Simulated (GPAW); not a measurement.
Consider SiS2 (I-42d).

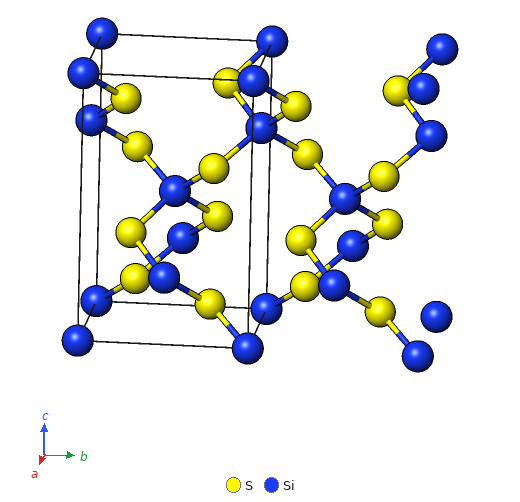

The structure (sulfur yellow, silicon blue). Bonds to atoms that aren't drawn are left out. 1×2×1 conventional cells are drawn. Some periodic images of atoms are drawn too.

```
S Si
1.0
    -2.71000    2.71000    4.35900
     2.71000   -2.71000    4.35900
     2.71000    2.71000   -4.35900
S Si
4 2
Direct
  0.10220 0.62500 0.97720
  0.87500 0.89780 0.52280
  0.64780 0.12500 0.02280
  0.37500 0.35220 0.47720
  0.75000 0.25000 0.50000
  0.00000 0.00000 0.00000
```

Absorber: atom 1, with 2 Si at 2.13 Å (bent, 109°, site symmetry 2). Method: GPAW, LDA, full core hole (charged cell), 6-atom cell with 5.4 Å between holes, 5×5×5 k points, dipole transitions, Gaussian full width 0.9 eV up to 4 eV, rising linearly to 3.5 eV at 25 eV.

Predict the near-edge structure at the S K edge.

Main maxima up to 24 eV above the zero (height): 0.7 eV (2.70), 2.8 eV (1.14), 7.0 eV (1.13) and 16.9 eV (0.93). A K edge sees empty p states on the absorber. The total-energy difference plus the lowest empty eigenvalue puts the zero at 2475.01 eV. One term is added: -16.82 eV, since the hole is spin-paired here and a spin-polarised one costs that much less in the free atom (computed apart). The photon energy is then 2458.18 eV. The functional and the charged cell's background leave an error in such absolute values: in the free atom LDA prices this hole 9.1 eV below PBE (computed apart), and PBE is itself good to a few eV.

The S K spectrum (energy from the lowest empty level; intensity scaled to a mean of 1 over the first 20 eV; polarised curves are means over the symmetry-equivalent atoms):

| E (eV) | isotropic | ε ⊥ c | ε ∥ c |
| --- | --- | --- | --- |
| -2.0 | 0.00 | 0.00 | 0.00 |
| -0.5 | 0.10 | 0.12 | 0.07 |
| 1.0 | 2.25 | 2.56 | 1.65 |
| 2.5 | 1.09 | 1.12 | 1.04 |
| 4.0 | 0.82 | 0.73 | 1.02 |
| 5.5 | 0.99 | 0.99 | 1.01 |
| 7.0 | 1.13 | 1.24 | 0.90 |
| 8.5 | 0.83 | 0.76 | 0.97 |
| 10.0 | 0.76 | 0.69 | 0.92 |
| 11.5 | 0.82 | 0.87 | 0.71 |
| 13.0 | 0.88 | 0.94 | 0.77 |
| 14.5 | 0.87 | 0.83 | 0.93 |
| 16.0 | 0.92 | 0.90 | 0.96 |
| 17.5 | 0.93 | 0.93 | 0.92 |
| 19.0 | 0.91 | 0.94 | 0.84 |
| 20.5 | 0.86 | 0.90 | 0.79 |
| 22.0 | 0.80 | 0.80 | 0.80 |
| 23.5 | 0.75 | 0.75 | 0.75 |
| 25.0 | 0.73 | 0.75 | 0.69 |
| 26.5 | 0.72 | 0.74 | 0.66 |
| 28.0 | 0.71 | 0.72 | 0.69 |
| 29.5 | 0.70 | 0.70 | 0.71 |

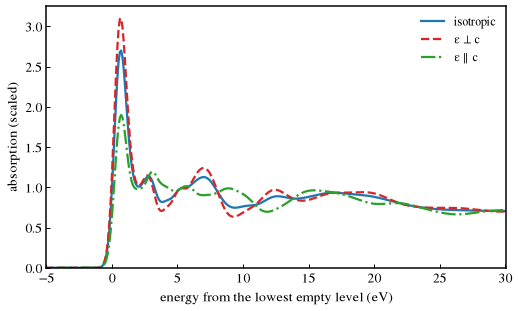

The S K edge.

The holes are only 5.4 Å apart, so the shape is probably not converged with cell size; no larger cell was run here. The mesh is coarse (0.29 Å⁻¹ between points), so small maxima may be mesh ripples. The structure is a published determination, not relaxed.

Measured cost of the runs behind these results (GPAW, LDA, SiS2, 6 atoms, cutoff 430 eV), all on 2 MPI ranks of Arm Neoverse V1, shared host:

| run | k-mesh | spectrum's k-mesh | empty bands | core hole | wall time |
| --- | --- | --- | --- | --- | --- |
| SCF | 5×5×5 | – | – | – | 40 s |
| core-level spectrum | 4×4×4 | 5×5×5 | 79 | FCH | 3.5 min |

[Banner, clock and machine lines of the logs are left out without a mark of their own.]

[Logs are printed without paths, hosts, clocks, repeated set-up lines and the standing remarks that a program may print on its own settings, such as how far it seeks lower states.]

[Hosts, paths, dates, database ids (printed as entryN), source tags and the programs' standing remarks are cut or masked in the printed files.]

[Lists of maxima count a maximum above −3 eV only where it reaches 4 % of the highest in the window and stands out from its surroundings by 2 % of it (1.5 % where it reaches 55 %); shoulders and weaker maxima are passed over, and of the rest the first, up to two pre-edge ones and the few strongest are named.]
